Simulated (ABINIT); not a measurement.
# A GW chain in ABINIT: BN (R3m), part 3 of 3

How does a plane-wave GW calculation on BN (R3m) run from the first input to the gap?

ABINIT 10.8.3; LDA and many-body steps on it, plane waves. Known limits of the many-body steps: not at the basis limit; coarse k mesh.

So far. Step 4 (Empty states on the mesh, 4×4×4 mesh, 16 bands): On this mesh the gap is 4.679 eV. The earlier step found 4.093 eV, so this mesh misses an edge. Step 5 (Screening, 4×4×4 mesh, 12 bands, screening to 87.1 eV): Local fields lower ε∞ by 6 %. On a Γ-centred mesh this coarse the value itself is usually too large, while a short band sum pulls it down.

### Step 6. Self-energy, 4×4×4 mesh, 12 bands, screening to 87.1 eV

The self-energy is evaluated for the states that the input lists, and the levels follow from it, in one-shot runs by the linearised quasiparticle equation.

This step: G0W0 on LDA, plane waves, norm-conserving pseudopotentials.

run.abi reads:

```
acell 3*1.0 Angstrom
rprim 
  1.251121783212 0.722335498301 3.372934403305
  -1.251121783212 0.722335498301 3.372934403305
  -0.000000000000 -1.444670996678 3.372934403289
ntypat 2
znucl 5 7
natom 2
typat 1 2
xred 
  0.999671200000 0.999671200000 0.999671200000
  0.332761800000 0.332761800000 0.332761800000
pp_dirpath "pseudos"
pseudos "B.upf, N.upf"
ecut 36
ngkpt 4 4 4
nshiftk 1
shiftk 0 0 0
kptopt 1
chksymbreak 0
istwfk *1
occopt 1
irdwfk 1
optdriver 4
nband 12
gwcalctyp 0
ecutsigx 36
symsigma 1
nkptgw 3
kptgw 
  -0.2500000000 0.2500000000 0.0000000000
  0.5000000000 0.5000000000 0.0000000000
  0.0000000000 0.0000000000 0.0000000000
bdgw 
  3 6
  3 6
  3 7
ecuteps 3.2
irdscr 1
ppmodel 1
indata_prefix "in"
outdata_prefix "out"
tmpdata_prefix "tmp"
```

Run with:

```console
OMP_NUM_THREADS=1 mpirun -n 4 abinit run.abi > log
```

Numbers of over 12 decimals in the logs are rounded to 6 here.

The program printed:

```text
.Version 10.8.3 of ABINIT. v10.8.2 released Aug 2026.

 Symmetries : space group R3 m (#160); Bravais hR (rhombohedral)
[... echo of the input left out ...]
== DATASET  1 ==================================================================
-   mpi_nproc: 4, omp_nthreads: 1 (-1 if OMP is not activated)

--- !DatasetInfo
iteration_state: {dtset: 1, }
dimensions: {natom: 2, nkpt: 13, mband: 12, nsppol: 1, nspinor: 1, nspden: 1, mpw: 1285, }
cutoff_energies: {ecut:  36.0, pawecutdg:  -1.0, }
electrons: {nelect:   8.00000000E+00, charge:   0.00000000E+00, occopt:   1.00000000E+00, tsmear:   1.00000000E-02, }

 SIGMA: Calculation of the GW corrections

 Based on a program developped by R.W. Godby, V. Olevano, G. Onida, and L. Reining.
 Incorporated in ABINIT by V. Olevano, G.-M. Rignanese, and M. Torrent.
.Using double precision arithmetic ; gwpc =  8

[... cell and pseudopotentials left out ...]
--------------------------------------------------------------------------------

 ==== K-mesh for the wavefunctions ====
 Number of points in the irreducible wedge :    13
[... list of points left out ...]
 Together with  6 symmetry operations and time-reversal symmetry
 yields    64 points in the full Brillouin Zone.

 ==== Q-mesh for screening function ====
 Number of points in the irreducible wedge :    13
[... list of points left out ...]
 Together with  6 symmetry operations and time-reversal symmetry
 yields    64 points in the full Brillouin Zone.

 vcoul_init : cutoff-mode = AUXILIARY_FUNCTION
 q-points for optical limit:   1
     1)      0.000010    0.000020    0.000030
 setmesh: FFT mesh size selected  =    40x   40x   40
          total number of points  =        64000

 Number of electrons calculated from density =    8.0000; Expected =    8.0000
 average of density, n =  0.064818
 r_s =    1.5443
 omega_plasma =   24.5586 [eV]

 === KS Band Gaps ===
  >>>> For spin  1
   Minimum direct gap =   5.3258 [eV], located at k-point      :   0.5000  0.5000  0.0000
   Fundamental gap    =   4.6794 [eV], Top of valence bands at :  -0.2500  0.2500  0.0000
                                       Bottom of conduction at :   0.5000  0.5000  0.0000
 SIGMA fundamental parameters:
 PLASMON POLE MODEL  1
 number of plane-waves for SigmaX                 1259
 number of plane-waves for SigmaC and W             29
 number of plane-waves for wavefunctions          1259
 number of bands                                    12
 number of independent spin polarizations            1
 number of spinorial components                      1
 number of k-points in IBZ                          13
 number of q-points in IBZ                          13
 number of symmetry operations                       6
 number of k-points in BZ                           64
 number of q-points in BZ                           64
 number of frequencies for dSigma/dE                 9
 frequency step for dSigma/dE [eV]                0.25
 number of omega for Sigma on real axis              0
 max omega for Sigma on real axis  [eV]           0.00
 zcut for avoiding poles [eV]                     0.10

 EPSILON^-1 parameters (SCR file):
 dimension of the eps^-1 matrix on file             29
 dimension of the eps^-1 matrix used                29
 number of plane-waves for wavefunctions          1259
 number of bands                                    12
 number of q-points in IBZ                          13
 number of frequencies                               2
 number of real frequencies                          1
 number of imag frequencies                          1

 matrix elements of self-energy operator (all in [eV])

 Perturbative Calculation

--- !SelfEnergy_ee
iteration_state: {dtset: 1, }
kpoint     : [  -0.250,    0.250,    0.000, ]
spin       : 1
KS_gap     :    6.314
QP_gap     :    8.468
Delta_QP_KS:    2.154
data: !SigmaeeData |
     Band     E0 <VxcDFT>   SigX SigC(E0)      Z dSigC/dE  Sig(E)    E-E0       E
        3  -3.405 -16.396 -22.369   4.899   0.789  -0.268 -17.243  -0.848  -4.252
        4   1.848 -16.057 -19.536   3.298   0.809  -0.236 -16.203  -0.146   1.702
        5   8.161 -11.896  -6.017  -3.456   0.829  -0.206  -9.888   2.008  10.170
        6  12.562  -9.659  -4.078  -3.644   0.842  -0.187  -8.027   1.631  14.193

--- !SelfEnergy_ee
iteration_state: {dtset: 1, }
kpoint     : [   0.500,    0.500,    0.000, ]
spin       : 1
KS_gap     :    5.326
QP_gap     :    7.364
Delta_QP_KS:    2.039
data: !SigmaeeData |
     Band     E0 <VxcDFT>   SigX SigC(E0)      Z dSigC/dE  Sig(E)    E-E0       E
        3  -1.762 -17.245 -22.715   4.751   0.798  -0.253 -17.818  -0.574  -2.336
        4   1.201 -15.172 -18.961   3.390   0.809  -0.237 -15.495  -0.323   0.878
        5   6.527 -10.925  -5.802  -3.083   0.842  -0.188  -9.209   1.716   8.243
        6  12.376 -13.126  -6.737  -3.735   0.836  -0.196 -10.907   2.220  14.595

--- !SelfEnergy_ee
iteration_state: {dtset: 1, }
kpoint     : [   0.000,    0.000,    0.000, ]
spin       : 1
KS_gap     :    6.183
QP_gap     :    7.676
Delta_QP_KS:    1.493
data: !SigmaeeData |
     Band     E0 <VxcDFT>   SigX SigC(E0)      Z dSigC/dE  Sig(E)    E-E0       E
        3   1.096 -18.222 -22.862   4.273   0.813  -0.230 -18.521  -0.299   0.797
        4   1.096 -18.222 -22.862   4.273   0.813  -0.230 -18.521  -0.299   0.797
        5   7.279  -9.001  -4.344  -3.263   0.856  -0.168  -7.807   1.194   8.473
        6  14.067 -14.384  -7.315  -3.487   0.840  -0.191 -11.375   3.009  17.076
        7  14.067 -14.384  -7.315  -3.487   0.840  -0.191 -11.375   3.009  17.076

== END DATASET(S) ==============================================================
================================================================================

 -outvars: echo values of variables after computation  --------
           etotal      0.0000000000E+00
            nband          12
             nkpt          13
          spgroup         160
 [... the other variables as echoed above ...]

 Calculation completed.
```

Wall time 2.1 s (4 MPI ranks of Arm Neoverse V2, shared host); peak memory 0.12 GiB; 8 s of CPU time.

This step gave:

```
G0W0 gap on the points computed              : 6.541 eV
starting gap on the mesh                     : 4.679 eV
k of the valence top                         : -0.25, 0.25, 0
k of the conduction bottom                   : 0.5, 0.5, 0
Z at the valence top                         : 0.809
Z at the conduction bottom                   : 0.842
least direct G0W0 gap on the computed points : 7.365 eV
```

The gap on the mesh goes from 4.68 eV to 6.54 eV, a correction of +1.86 eV. The start differs from the 4.09 eV found before because the two sample other k points.

Limits: finite bands, cutoff and mesh; coarse k mesh. v1 is the top filled band, c1 the lowest empty one. The levels before and after the correction (eV, zero at the valence-band top of each column):

```tsv
	conduction bottom	valence top
Kohn-Sham	4.68	0.00
G0W0	6.54	0.00
```

```tsv
	level	energy (eV)
Kohn-Sham	(-0.25 0.25 0) v2	-5.253
Kohn-Sham	(-0.25 0.25 0) v1	0.000
Kohn-Sham	(-0.25 0.25 0) c1	6.314
Kohn-Sham	(-0.25 0.25 0) c2	10.714
Kohn-Sham	(0.5 0.5 0) v2	-3.610
Kohn-Sham	(0.5 0.5 0) v1	-0.647
Kohn-Sham	(0.5 0.5 0) c1	4.679
Kohn-Sham	(0.5 0.5 0) c2	10.528
G0W0	(-0.25 0.25 0) v2	-5.954
G0W0	(-0.25 0.25 0) v1	0.000
G0W0	(-0.25 0.25 0) c1	8.468
G0W0	(-0.25 0.25 0) c2	12.491
G0W0	(0.5 0.5 0) v2	-4.038
G0W0	(0.5 0.5 0) v1	-0.824
G0W0	(0.5 0.5 0) c1	6.541
G0W0	(0.5 0.5 0) c2	12.893
```

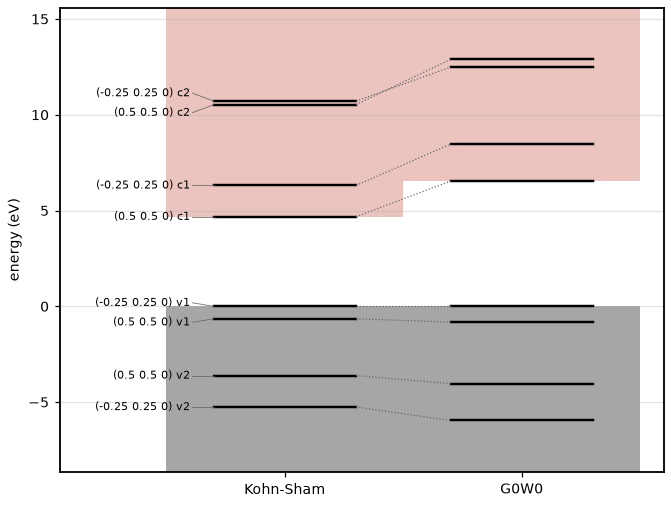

Levels before and after the correction. Shaded: valence and conduction bands.

### Step 7. Where the time went

Times are wall times on 4 MPI ranks of Arm Neoverse V2, shared host, good to a factor of about two.

```tsv
step	time	share	memory (GiB)
ground state	15 s	56 %	0.29
bands along the symmetry lines	5.1 s	19 %	0.25
empty states on the mesh	2.7 s	10 %	0.07
screening	2.1 s	8 %	0.09
self-energy	2.1 s	8 %	0.12
```

### Step 8. Summary of results

| Property | Result |
| --- | --- |
| LDA gap | 4.08 eV, indirect |
| G0W0 gap on the mesh | 6.54 eV |
| G0W0 gap over the zone (rigid shift) | 5.94 eV |
| GW settings | 4×4×4 mesh, 12 bands, screening to 87.1 eV, Godby-Needs plasmon pole |
| known limits | not at the basis limit; coarse k mesh |

G0W0 moves the gap on the mesh from 4.68 eV to 6.54 eV (+1.86 eV), with Z of 0.81 and 0.84 at the edges. The mesh misses the band edges by 0.60 eV in all; a rigid shift gives 5.94 eV for the zone. Local fields lower the RPA ε∞ on this mesh from 4.14 to 3.87; a Γ-centred mesh this coarse tends to raise both, most where the direct gap is narrow, while a short band sum lowers them. Only 3 of the mesh's irreducible points were corrected, so a valley elsewhere could overtake. The dearest step here is «ground state». Bands and cutoff are finite, so the gap is not at the basis limit. The miss can reach some tenths of an eV and take either sign; the mesh is an error of its own. In the G0W0 run levels were corrected at 3 k points alone, so a gap called «on the mesh» is the least over those, and an edge elsewhere would be missed. A denser mesh or path gives a starting gap of 4.08 eV: the GW mesh misses a band edge, so its gaps are not the fundamental one. The 4×4×4 mesh is coarse for this cell, which bears on the long-range parts of exchange and screening.

[Paths, hosts, dates, memory and timing lines, banners, echoed tables and standing remarks are left out of the program output.]

[Logs are printed without paths, hosts, clocks, repeated set-up lines and the standing remarks that a program may print on its own settings, such as how far it seeks lower states.]

[Runs of the session that timed out or met a known fault of the program may be left out.]

[Hosts, paths, dates, database ids (printed as entryN), source tags and the programs' standing remarks are cut or masked in the printed files.]

[G0W0 gaps are taken among the corrected bands and points alone; a level outside them can change the order at an edge.]

[Where the unnamed code stands beside ABINIT at settings called matched, ABINIT's density can come from a denser mesh and the files from another edition; pairs whose starting gaps differed by over 0.03 eV were left out, so agreement reads better than it is.]
